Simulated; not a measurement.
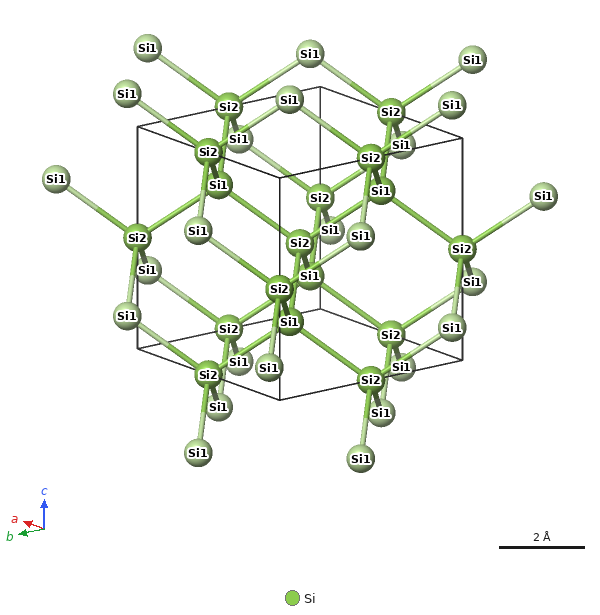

**Figure 1.** The structure as given in the input (ball-and-stick view of the cell 4 times as large as that of the calculation, set on its symmetry axes, seen at an oblique angle; neighbours outside the cell are drawn fainter; atoms are numbered from 1 in the order of the input). Near neighbours in the crystal (not all of them lie inside the picture): Si has 4 Si at 2.37 Å.

## Single-point calculation of Si

Si (Fd-3m, 2 atoms in the cell), computed with DFT, PBE, plane waves, PAW, no spin polarisation.

The structure derives from a Materials Project entry. Figures and captions count atoms from 1; the log counts them from 0 in places.

### What the program printed
```
Warning: output.forces, output.stress, relax.cell or npt_langevin: where a Kohn–Sham band that disperses or a degenerate level is filled in part under the method tetrahedron, the forces or the stress that this run publishes need not agree with its energy (scf.occupations.method in the input reference, under Limitations); prefer a smearing scheme for the forces or the stress
Engine: dft, x86_64-unknown-linux-gnu
Pseudopotentials: kind: paw
Pseudopotential: Si, paw, valence charge 4, recommended cutoff 420 eV (normal), Si.paw
Functional definition: PBE
  parameter kappa = 0.804
  parameter beta = 0.06672455060314922
  exchange = pbe_x(kappa = kappa, mu = beta*pi^2/3)
  correlation = pbe_c(beta = beta)
davidson cushion auto → on  (no smearing: the cushion is to keep the highest requested band from converging to the state above it; pin scf.eigensolver.cushion to override)
Crystal: 2 atoms, lattice volume = 40.919 Å³
Basis set: ecut = 420 eV, 821 PW (Γ), exchange–correlation on 54×54×54 points (8 copies of the dense FFT grid, shifted against one another)
Bands: 8, of which v1, the nominal top of the filled ones, is band 4 counted from 1 (3 counted from 0)
Symmetry: 48 space group operations
Space group: Fd-3m (ITA 227), of the structure as read, at distance tolerance 3.4e-5 Å
k-points: 29 of 512
Non-local potential: Si, projectors of the file, l = 0: 2, l = 1: 2, l = 2: 2
PAW form: soft (Blöchl's): semilocal exchange-correlation on the pseudo side does not see the compensation charge
PAW one-centre angular grid: Si, 110 points (default); XC on 64 Gauss nodes
Initial density: superposition of atomic densities (neutral atoms: chi_scale 0, normalization atom), corrected by the library's trained network
Initial wavefunctions: pseudopotential atomic-orbital guess
Functional: x = pbe(κ = 0.804, μ = 0.2195149727645171), c = pbe(β = 0.06672455060314922)
SCF iter   1: F=—  HF=-1271.616294 eV  |F-HF|=—  |Δ(HF+E_count)|=         —  Δρ=1.16e-3  dr2=3.31e-4  ethr=1.77e-3  ⟨swp⟩=7.2  Hψ=1287  notcnv=0
preconditioner: auto → none  [insulator: Δε(μ)=0.647 eV  Ē_g=9.378 eV  n_scr=8 (ndim 8)  ℏωp=16.4 eV  f_vac=0.000  ε∞_Penn≈4.1]
SCF iter   2: F=—  HF=-1271.616454 eV  |F-HF|=—  |Δ(HF+E_count)|=   1.60e-4  Δρ=5.53e-4  dr2=7.45e-5  ethr=4.14e-6  ⟨swp⟩=4.3  Hψ=858  notcnv=0  defer=4
iter 3 solved again at ethr=1.55e-9 eV; its pass at ethr=9.31e-7 eV (dr2=1.24e-7 eV) is discarded
SCF iter   3: F=—  HF=-1271.616496 eV  |F-HF|=—  |Δ(HF+E_count)|=   4.23e-5  Δρ=2.64e-5  dr2=1.16e-7  ethr=1.55e-9  ⟨swp⟩=4.6  Hψ=1548  notcnv=0  defer=2
SCF iter   4: F=-1271.616497 eV  HF=-1271.616497 eV  |F-HF|=6.81e-9  |Δ(HF+E_count)|=   2.35e-7  Δρ=4.15e-6  dr2=2.48e-9  ethr=1.45e-9  ⟨swp⟩=3.0  Hψ=757  notcnv=0
SCF 1 converged in 4 iterations: F = -1271.616497 eV  dr2 = 2.48e-9
  Residual-converged pass: ⟨swp⟩=3.0  Hψ=519  notcnv=0  max |occ|·‖R‖ = 6.4e-6 eV (tolerance 6.7e-6 eV)  dr2=2.51e-9  dr2_onsite=1.85e-10  max |Δocc| = 0.0e0
  greatest PAW one-centre occupation: 0.633 electrons in one spin orbital (limit 2), on the Si atom at site 1 (counted from 0), in its partial waves of l = 0
```

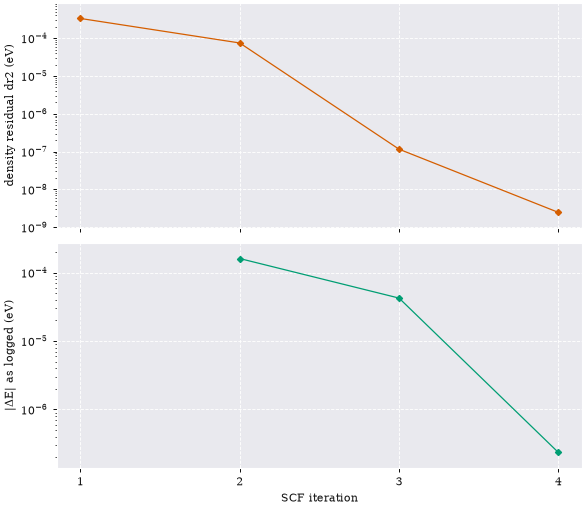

**Figure 2.** Convergence of the self-consistent field: density residual dr2 and size of the energy change against the SCF iteration. The residual falls at every step.

```
SCF converged after 4 iterations
Stability not checked: this state was not tested for a lower state beside it, because cold or Methfessel-Paxton smearing, or corrected tetrahedra, fill the levels in a way that the test cannot read (fill_not_monotonic; see scf.lower_state_search)
Free energy (F): -1271.616497 eV
Harris-Foulkes:  -1271.616497 eV  (|F-HF|=6.81e-9)
Internal energy: -1271.616497 eV  (E = F + TS)
E sigma→0 (E₀):  -1271.616497 eV
Fermi energy:    6.005160 eV
--- Per-component energies (eV) ---
  E_band       = 8.031133
  E_kinetic    = 80.156507
  E_local      = -56.161316  (includes V_loc(G=0)·N_el)
  E_nonlocal   = 51.743642
  E_hartree    = 15.187313
  E_xc         = -110.122663
  E_vxc        = -93.154795  (∫ρ·V_xc dr)
  E_paw        = -1025.533989  (= ΣΔE_a)
  E_vpaw       = -4.927519  (= ΣTr[D̂ρ^β])
  E_aug_tail   = 0.000013  (compensation charges beyond the density's cutoff)
  E_ewald      = -226.886004
  E_smearing   = -0.000000  (= −TS)
  E_closure    = -0.000000  (closes the sum)
  Σ components = -1271.616497   (vs F -1271.616497, Δ=0.00e0)
--- Forces (eV/Å), atoms counted from 1 ---
  atom   1  Si    -0.00000000    -0.00000000    -0.00000000
  atom   2  Si    -0.00000000     0.00000000    -0.00000000
  max |Σ_I F_I| component: 1.85e-17 eV/Å
--- Stress (GPa, compression-positive) ---
        0.011571      -0.000000       0.000000
        0.000000       0.011571       0.000000
        0.000000       0.000000       0.011571
  P = ⅓ Tr σ = 0.0116 GPa (0.116 kbar)
--- Band table (eV; the first three rows and the last of 29) ---
  k-point 0: bands = ["-5.8086", "6.0052", "6.0052", "6.0052", "8.5564", "8.5564", "8.5564", "9.1217"]
  k-point 1: bands = ["-5.6083", "4.4126", "5.7223", "5.7223", "8.4404", "8.9720", "8.9720", "10.5251"]
  k-point 2: bands = ["-5.0242", "2.1175", "5.2593", "5.2593", "7.9566", "9.4904", "9.4904", "12.7442"]
  k-point 28: bands = ["-1.5884", "-1.5884", "2.2449", "2.2449", "10.2743", "10.2743", "10.9285", "10.9285"]
```

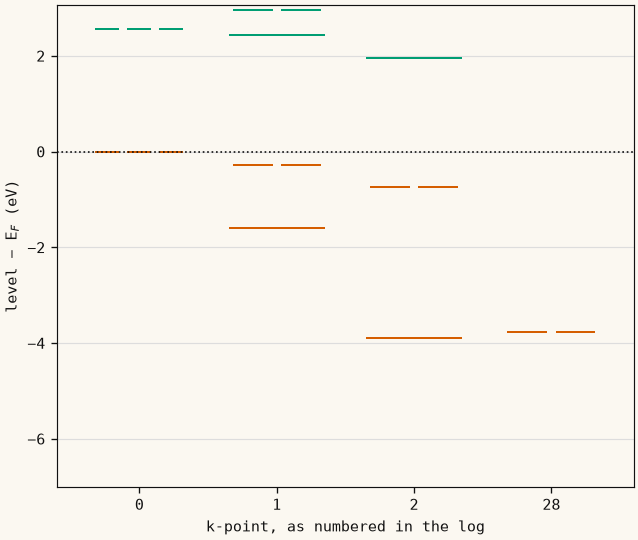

**Figure 3.** Kohn–Sham levels near the Fermi level (dotted) at the few k-points that the log prints; levels within 0.02 eV of each other stand side by side. Among these points the highest filled and lowest empty levels are 1.95 eV apart; the gap on the full mesh, 0.65 eV, has an edge at a point that isn't printed.

This output came from the following input.

### Input
```yaml
crystal:
  lattice:
    - [0.0, 2.7350468813, 2.7350468813]
    - [2.7350468813, 0.0, 2.7350468813]
    - [2.7350468813, 2.7350468813, 0.0]
  atoms:
    - { symbol: Si, position: [0.75, 0.75, 0.75] }
    - { symbol: Si, position: [0.5, 0.5, 0.5] }
basis:
  ecutwfc: 420
  precision: f64
kpoints:
  mp_grid: { grid: [8, 8, 8] }
hamiltonian:
  xc: pbe
scf:
  occupations: { method: tetrahedron }
  eigensolver: { kind: davidson }
output:
  forces: true
  eigenvalues: true
  stress: true
```

Command:
```bash
dft run input.yaml --threads 8 --pin off --max-ram 20480MiB --backend cpu --events-out ev --progress --plain --runs-dir out
```

### Results in brief

- outcome: converged
- space group (tolerance 0.01 Å): Fd-3m (227)
- electrons treated: 8
- free energy: −1271.6165 eV
- Fermi energy: 6.005 eV
- gap on the k-point mesh: 0.65 eV
- pressure: 0.01 GPa
- largest force (length of the vector): under 0.001 eV/Å
- hardware: 8 threads of Intel Xeon @ 2.50GHz (Skylake/Cascade Lake), 32 GiB of memory available, shared host
- peak memory: 0.32 GiB

### Notes

Settings chosen away from the usual ones: scf.eigensolver.kind set to davidson; basis.precision set to f64; scf.occupations.width removed; scf.occupations.method set to tetrahedron (from gaussian).

The run behind this (2 atoms in its input) needed 0.31 s (wall time) on 8 threads of Intel Xeon Platinum 8259CL (Skylake/Cascade Lake). The machine was shared, and the program was a development build.
